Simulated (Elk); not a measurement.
# Collinear magnetic orders of MnO2 with Elk

Wanted: the moments of MnO2 and the energy of each order that was tried.

Method: PBE with U = 4.10 eV, J = 0.90 eV on Mn d; all-electron APW+lo, Dirac cores, scalar-relativistic bands, in Elk 11.2.3 (patched build).

## 1. Set-up

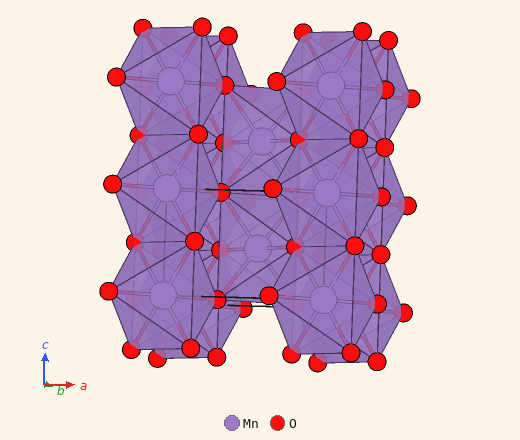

Start, viewed slightly off an axis; manganese light purple, oxygen red. 1×1×2 cells are drawn. Some periodic images of atoms are drawn too.

Structure file:

```cif
data_structure
_symmetry_space_group_name_H-M 'Pnnm'
_symmetry_Int_Tables_number 58
_cell_length_a 4.3306
_cell_length_b 4.4623
_cell_length_c 2.8625
_cell_angle_alpha 90.000
_cell_angle_beta 90.000
_cell_angle_gamma 90.000
_cell_volume 55.32
loop_
_atom_site_label
_atom_site_type_symbol
_atom_site_symmetry_multiplicity
_atom_site_Wyckoff_symbol
_atom_site_fract_x
_atom_site_fract_y
_atom_site_fract_z
_atom_site_occupancy
Mn1 Mn 2 a 0.00000 0.00000 0.00000 1
O1 O 4 g 0.78601 0.17704 0.50000 1
```

The cell comes from a database of computed structures and need not be the stable phase.

The settings of this session are not all sound (see the inputs), so it shows what such settings give, not the properties of the crystal.

## 2. Start 1: ferro ++

Parallel moments need no larger cell; this start tests for a ferromagnetic state only. A Hubbard U of customary size acts on the open shell; it was not fitted to this crystal.

Moments are seeded by fields in the spheres (the last three columns under atoms), set against the wanted direction and reduced each loop.

elk.in reads:

```
tasks
  0

xctype
  20

rgkmax
  7.0

nempty
  14

swidth
  0.002

reducebf
  0.6

epsengy
  1e-05

maxscl
  100

lmaxi
  2

spinpol
  .true.

sppath
  './'

avec
  8.18360254519 0.00000000000 0.00000000000
  0.00000000000 8.43254882875 0.00000000000
  0.00000000000 0.00000000000 5.40929719010

atoms
  2
  'Mn.in'
  2
  0.0000000000 0.0000000000 0.0000000000   0.000000 0.000000 -0.450000
  0.5000000000 0.5000000000 0.5000000000   0.000000 0.000000 -0.450000
  'O.in'
  4
  0.7860076400 0.1770373300 0.5000000000   0.000000 0.000000 0.000000
  0.7139923600 0.6770373300 0.0000000000   0.000000 0.000000 0.000000
  0.2860076400 0.3229626700 0.0000000000   0.000000 0.000000 0.000000
  0.2139923600 0.8229626700 0.5000000000   0.000000 0.000000 0.000000

ngridk
  2 2 4

dft+u
  1 1
  1 2 0.150672 0.033074
```

Started as:

```sh
OMP_NUM_THREADS=2 elk
```

Numbers of over 12 decimals in the logs are rounded to 6 here.

The log of the run:

```text
Warning(gndstate): forces or DFT+U at lmaxo under 8 : 6
  [figures from our tests cut]: type lmaxo 8 and lmaxapw 10

--- INFO.OUT ---
┌─────────────────────────┐
│ Elk code version 11.2.3 │
└─────────────────────────┘

All units are atomic (Hartree, Bohr, etc.)

┌─────────────────────────────────────────────────┐
│ Ground-state run starting from atomic densities │
└─────────────────────────────────────────────────┘

Lattice vectors :
   8.183602545       0.000000000       0.000000000
   0.000000000       8.432548829       0.000000000
   0.000000000       0.000000000       5.409297190

Reciprocal lattice vectors :
  0.7677774272       0.000000000       0.000000000
   0.000000000      0.7451110494       0.000000000
   0.000000000       0.000000000       1.161552987

Unit cell volume      :    373.2881778
Brillouin zone volume :   0.6645005874

Muffin-tin inner radius fraction :   0.1000000000E-01

Nuclei treated as point charges

Species : 1 (Mn)
 parameters loaded from : Mn.in
 name : manganese
 nuclear charge    :   -25.00000000
 electronic charge :    25.00000000
 atomic mass :    100145.9370
 muffin-tin radius :    2.000652092
 number of radial points in muffin-tin :    993
 inner part over the whole radius :   0.9870028520E-02
 number on inner part of muffin-tin    :    696
 approximate nuclear radius :   0.7074591925E-04
 number of mesh points to nuclear radius :    334
 atomic positions (lattice), magnetic fields (Cartesian) :
  1 :   0.00000000  0.00000000  0.00000000    0.00000000  0.00000000 -0.45000000
  2 :   0.50000000  0.50000000  0.50000000    0.00000000  0.00000000 -0.45000000

Species : 2 (O)
 parameters loaded from : O.in
 name : oxygen
 nuclear charge    :   -8.000000000
 electronic charge :    8.000000000
 atomic mass :    29165.12205
 muffin-tin radius :    1.500489069
 number of radial points in muffin-tin :    593
 inner part over the whole radius :   0.9791069255E-02
 number on inner part of muffin-tin    :    405
 approximate nuclear radius :   0.5115538663E-04
 number of mesh points to nuclear radius :    175
 atomic positions (lattice), magnetic fields (Cartesian) :
  1 :  -0.21399236  0.17703733  0.50000000    0.00000000  0.00000000  0.00000000
  2 :  -0.28600764 -0.32296267  0.00000000    0.00000000  0.00000000  0.00000000
  3 :   0.28600764  0.32296267  0.00000000    0.00000000  0.00000000  0.00000000
  4 :   0.21399236 -0.17703733  0.50000000    0.00000000  0.00000000  0.00000000

Total number of atoms per unit cell :    6
Total muffin-tin volume :    123.6902184
 ratio of muffin-tin to unit cell volume :   0.3313531628

Spin treatment :
 spin-polarised
 global magnetic field (Cartesian) :    0.000000000       0.000000000       0.000000000
 collinear magnetisation in z-direction

Number of Bravais lattice symmetries :    8
Number of crystal symmetries         :    8
Crystal has inversion symmetry
Real symmetric eigensolver will be used

k-point grid :      2     2     4
k-point offset :    0.000000000       0.000000000       0.000000000
k-point set is reduced with full crystal symmetry group
Total number of k-points :       12

Muffin-tin radius times maximum |G+k| :    7.000000000
 using average radius
Maximum |G+k| for APW functions       :    4.198631052
Maximum (1/2)|G+k|²                   :    8.814251357
Maximum |G| for potential and density :    12.00000000
Constant for pseudocharge density :    6
 order of it for each species :   13  13
 order of it for pair densities of each species (exact exchange by exxq0 0: 13) :   13   7
Radial integration step length :    1

G-vector grid sizes :     32    35    21
Number of G-vectors :    10891

Maximum angular momentum used for
 APW functions            :    8
 outer part of muffin-tin :    6
 inner part of muffin-tin :    2

Total nuclear charge    :   -82.00000000
Total core charge       :    28.00000000
Total valence charge    :    54.00000000
Total excess charge     :    0.000000000
Total electronic charge :    82.00000000

Effective Wigner radius, rₛ :    1.028128169

Number of empty states         :     84
Total number of valence states :    224
Total number of core states    :     28

Third-order local-orbitals added for an l without core states : T
Total number of local-orbitals :     78

Exchange-correlation functional :     20     0     0
 Perdew-Burke-Ernzerhof, Phys. Rev. Lett. 77, 3865 (1996)
 gradient requirement :    1
 generalised gradient approximation (GGA)

DFT+U calculation
 fully localised limit (FLL)
 see Phys. Rev. B 52, R5467 (1995)
 species : 1 (Mn), l = 2, U =   0.15067200, J =   0.03307400

Smearing type :    3
 Fermi-Dirac
Smearing width :   0.2000000000E-02
Effective electronic temperature (K) :    631.5500496

Mixing type :    3
 Broyden mixing, J. Phys. A: Math. Gen. 17, L317 (1984)

Kohn-Sham potential initialised from atomic data

┌──────────────────────────────┐
│ Self-consistent loop started │
└──────────────────────────────┘

┌─────────────────┐
│ Loop number : 1 │
└─────────────────┘

Energies :
 Fermi                       :     0.182805
 sum of occupied eigenvalues :     -1507.9742392423
 electron kinetic            :      2639.8110593725
 core electron kinetic       :      2341.6352222458
 Coulomb                     :     -5120.1483800738
 Coulomb potential           :     -3979.0108390186
 nuclear-nuclear             :     -449.80977523671
 electron-nuclear            :     -5374.9766950296
 Hartree                     :      704.63809019250
 Madelung                    :     -3130.6429605646
 xc potential                :     -168.50232490335
 xc effective B-field        :    -0.366042
 external B-field            :      0.000000
 exchange                    :     -135.17476900906
 correlation                 :     -3.350255
 DFT+U                       :     0.297340
 electron entropic           :    -0.31031215740738E-03
 total energy                :     -2618.5653151204
 (external B-field energy excluded from total)

Density of states at Fermi energy :    20.27768584
 (states/Hartree/unit cell)

Estimated indirect band gap :   0.6600868810E-02
 from k-point 1 to k-point 1
Estimated direct band gap   :   0.6600868810E-02
 at k-point 1

Charges :
 core                        :    28.00000000
 valence                     :    54.00000000
 interstitial                :    8.591728231
 muffin-tins (core leakage)
  species : 1 (Mn)
   atom 1                    :    21.95829842     ( -0.2135956052E-06)
   atom 2                    :    21.95829842     ( -0.2135956052E-06)
  species : 2 (O)
   atom 1                    :    7.372918730     (  0.1000010601E-06)
   atom 2                    :    7.372918730     (  0.1000010601E-06)
[...]
Fermi                       :     0.180320
 sum of occupied eigenvalues :     -1508.2494276520
 electron kinetic            :      2641.5280957689
 core electron kinetic       :      2342.8449389930
 Coulomb                     :     -5120.2906793963
 Coulomb potential           :     -3979.5656148393
 nuclear-nuclear             :     -449.80977523671
 electron-nuclear            :     -5374.6961033279
 Hartree                     :      704.21519916829
 Madelung                    :     -3130.5078719766
 xc potential                :     -169.89810372508
 xc effective B-field        :    -0.394417
 external B-field            :      0.000000
 exchange                    :     -135.24222579265
 correlation                 :     -3.345590
 DFT+U                       :     0.317093
 electron entropic           :    -0.31216351819097E-09
 total energy                :     -2617.0333057510
 (external B-field energy excluded from total)

Density of states at Fermi energy :   0.4452466850E-05
 (states/Hartree/unit cell)

Estimated indirect band gap :   0.6586653705E-01
 from k-point 1 to k-point 1
Estimated direct band gap   :   0.6586653705E-01
 at k-point 1

Charges :
 core                        :    28.00000000
 valence                     :    54.00000000
 interstitial                :    8.571008557
 muffin-tins (core leakage)
  species : 1 (Mn)
   atom 1                    :    21.89328025     ( -0.2135972181E-06)
   atom 2                    :    21.89328025     ( -0.2135972181E-06)
  species : 2 (O)
   atom 1                    :    7.410607738     (  0.1004768080E-06)
   atom 2                    :    7.410607738     (  0.1004768080E-06)
   atom 3                    :    7.410607738     (  0.1004768080E-06)
   atom 4                    :    7.410607738     (  0.1004768080E-06)
 total in muffin-tins        :    73.42899144
 total calculated charge     :    81.99785328
 total charge                :    82.00000000
 error                       :   0.2146716125E-02

Moments :
 interstitial                :   0.4512957582
 muffin-tins
  species : 1 (Mn)
   atom 1                    :    2.716940732
   atom 2                    :    2.716940732
  species : 2 (O)
   atom 1                    :   0.2870775367E-01
   atom 2                    :   0.2870775367E-01
   atom 3                    :   0.2870775367E-01
   atom 4                    :   0.2870775367E-01
 total in muffin-tins        :    5.548712478
 total moment                :    6.000008236

RMS change in Kohn-Sham potential (target) :    3.493026252     (  0.1000000000E-05)
Absolute change in total energy (target)   :    1.532009369     (  0.1000000000E-04)

[... loops 3 to 29 left out ...]

┌──────────────────┐
│ Loop number : 30 │
└──────────────────┘

Energies :
 Fermi                       :     0.243593
 sum of occupied eigenvalues :     -1500.6035906831
 electron kinetic            :      2647.0061803641
 core electron kinetic       :      2341.1320771190
 Coulomb                     :     -5126.8651736792
 Coulomb potential           :     -3967.8988038334
 nuclear-nuclear             :     -449.80977523671
 electron-nuclear            :     -5399.5468301386
 Hartree                     :      722.49143169609
 Madelung                    :     -3142.9157717625
 xc potential                :     -179.32866788654
 xc effective B-field        :    -0.382299
 external B-field            :      0.000000
 exchange                    :     -135.38619323256
 correlation                 :     -3.380566
 DFT+U                       :     0.372216
 electron entropic           :    -0.16552288892266E-04
 total energy                :     -2618.2535533285
 (external B-field energy excluded from total)

Density of states at Fermi energy :   0.7180299211
 (states/Hartree/unit cell)

Estimated indirect band gap :   0.1800574747E-01
 from k-point 1 to k-point 1
Estimated direct band gap   :   0.1800574747E-01
 at k-point 1

Charges :
 core                        :    28.00000000
 valence                     :    54.00000000
 interstitial                :    8.802331429
 muffin-tins (core leakage)
  species : 1 (Mn)
   atom 1                    :    22.82363631     ( -0.2136207904E-06)
   atom 2                    :    22.82363631     ( -0.2136207904E-06)
  species : 2 (O)
   atom 1                    :    6.887598988     (  0.1105999308E-06)
   atom 2                    :    6.887598988     (  0.1105999308E-06)
   atom 3                    :    6.887598988     (  0.1105999308E-06)
   atom 4                    :    6.887598988     (  0.1105999308E-06)
 total in muffin-tins        :    73.19766857
 total calculated charge     :    81.99810442
 total charge                :    82.00000000
 error                       :   0.1895578983E-02

Moments :
 interstitial                :   0.3206356838
 muffin-tins
  species : 1 (Mn)
   atom 1                    :    2.727531073
   atom 2                    :    2.727531073
  species : 2 (O)
   atom 1                    :   0.5640236043E-01
   atom 2                    :   0.5640236043E-01
   atom 3                    :   0.5640236043E-01
   atom 4                    :   0.5640236043E-01
 total in muffin-tins        :    5.680671589
 total moment                :    6.001307272

RMS change in Kohn-Sham potential (target) :   0.8526557870E-07 (  0.1000000000E-05)
Absolute change in total energy (target)   :   0.2994348051E-05 (  0.1000000000E-04)

Convergence targets achieved

┌──────────────────┐
│ Loop number : 31 │
└──────────────────┘

Energies :
 Fermi                       :     0.243593
 sum of occupied eigenvalues :     -1500.6035905287
 electron kinetic            :      2647.0061795622
 core electron kinetic       :      2341.1320764963
 Coulomb                     :     -5126.8651738046
 Coulomb potential           :     -3967.8988032652
 nuclear-nuclear             :     -449.80977523671
 electron-nuclear            :     -5399.5468309762
 Hartree                     :      722.49143240831
 Madelung                    :     -3142.9157721720
 xc potential                :     -179.32866741217
 xc effective B-field        :    -0.382299
 external B-field            :      0.000000
 exchange                    :     -135.38619329199
 correlation                 :     -3.380566
 DFT+U                       :     0.372216
 electron entropic           :    -0.16552146158862E-04
 total energy                :     -2618.2535543101
 (external B-field energy excluded from total)

Density of states at Fermi energy :   0.7180218486
 (states/Hartree/unit cell)

Estimated indirect band gap :   0.1800579912E-01
 from k-point 1 to k-point 1
Estimated direct band gap   :   0.1800579912E-01
 at k-point 1

Charges :
 core                        :    28.00000000
 valence                     :    54.00000000
 interstitial                :    8.802331372
 muffin-tins (core leakage)
  species : 1 (Mn)
   atom 1                    :    22.82363634     ( -0.2136223944E-06)
   atom 2                    :    22.82363634     ( -0.2136223944E-06)
  species : 2 (O)
   atom 1                    :    6.887598988     (  0.1105998140E-06)
   atom 2                    :    6.887598988     (  0.1105998140E-06)
   atom 3                    :    6.887598988     (  0.1105998140E-06)
   atom 4                    :    6.887598988     (  0.1105998140E-06)
 total in muffin-tins        :    73.19766863
 total calculated charge     :    81.99810442
 total charge                :    82.00000000
 error                       :   0.1895578422E-02

Moments :
 interstitial                :   0.3206358071
 muffin-tins
  species : 1 (Mn)
   atom 1                    :    2.727531334
   atom 2                    :    2.727531334
  species : 2 (O)
   atom 1                    :   0.5640219510E-01
   atom 2                    :   0.5640219510E-01
   atom 3                    :   0.5640219510E-01
   atom 4                    :   0.5640219510E-01
 total in muffin-tins        :    5.680671447
 total moment                :    6.001307254

┌──────────────────────────────┐
│ Self-consistent loop stopped │
└──────────────────────────────┘

Warning : forces or DFT+U at lmaxo under 8 : 6

Wrote STATE.OUT
```

Elapsed: 6.3 min, on 2 threads of Arm Neoverse V2, shared host; peak memory 0.22 GiB; 12 min of CPU time.

Spin moment in the muffin-tin sphere by atom:

```csv
atom,spin moment in the muffin-tin sphere (μB)
Mn1,2.73
Mn2,2.73
O3,0.06
O4,0.06
O5,0.06
O6,0.06
```

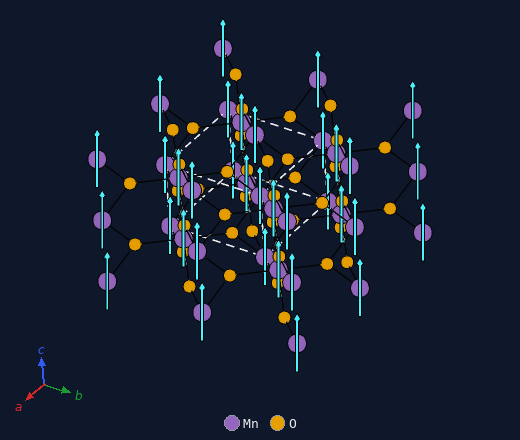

Spin moment in the muffin-tin sphere as arrows, the longest 2.73 μB. Up and down stand for the sign. Arrows give size and sign along the axis of quantisation, drawn up and down the page. 2×2×2 cells are drawn. Some periodic images of atoms are drawn too.

This step gave:

```yaml
density_of_states_at_the_fermi_level: 0.02639 states/eV/cell
moment_between_the_spheres: 0.3206 μB
magnetization: 6.001 μB
final_state: ferromagnetic
```

After 31 cycles the largest moment stands at 2.73 μB.

[end of part 1 of 2]

[Logs and program files are shortened in this print: banners, set-up blocks, solver, clock and traceback lines can be left out without a mark of their own.]

[Logs are printed without paths, hosts, clocks, repeated set-up lines and the standing remarks that a program may print on its own settings, such as how far it seeks lower states.]

[Hosts, paths, dates, database ids (printed as entryN), source tags and the programs' standing remarks are cut or masked in the printed files.]

[Where a cell is said to come from a database of computed structures, the database is the Materials Project.]
